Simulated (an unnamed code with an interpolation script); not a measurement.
# Density of states of BiBrO: LDA and G₀W₀

BiBrO, tetragonal, space group P4/nmm (No. 129), a = 3.916 Å and c = 8.077 Å. LDA levels and G₀W₀ quasiparticle levels, both computed with an electronic-structure code and interpolated to a dense mesh through Wannier functions; each level is drawn as a Gaussian (σ = 0.26 eV), and only the bands next to the gap are shown, the empty ones as far up as the interpolation can be trusted.

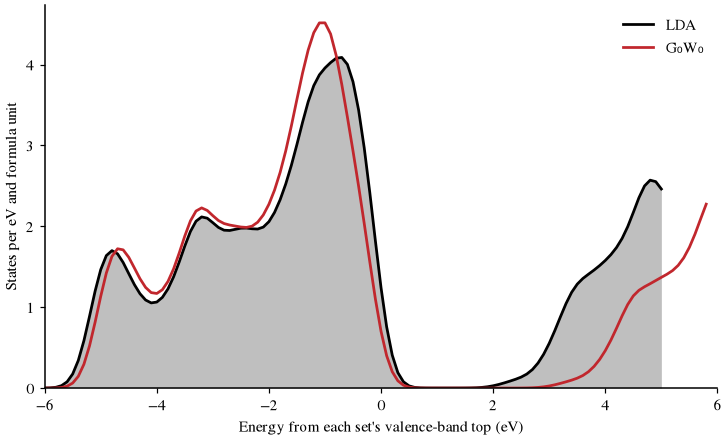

The quasiparticle correction widens the gap from 2.04 to 3.02 eV. The filled bands in the plot are 5.23 eV wide in LDA and 5.12 eV in G₀W₀. Spin–orbit coupling is left out. It splits the 6p states of Bi by over 1 eV, which narrows such gaps, often by several tenths of an eV. Basis and mesh are finite, so the G₀W₀ gap isn't fully converged. It also depends on the LDA levels that it starts from.

Wall times in the study that this comes from, which may hold more runs than are used here (LDA, BiBrO, 6 atoms, k-mesh 4×4×2, cutoff 420 eV), all on 1 × NVIDIA H100 80GB HBM3 (shared by up to 6 runs) with 3 threads of AMD EPYC 7R13 (Zen 3), shared host:

| run | empty bands | screening cutoff | frequencies | wall time |
| --- | --- | --- | --- | --- |
| SCF and Wannier overlaps | – | – | – | 12 s |
| G0W0 | 516 | 150 eV | contour deformation | 43 s |
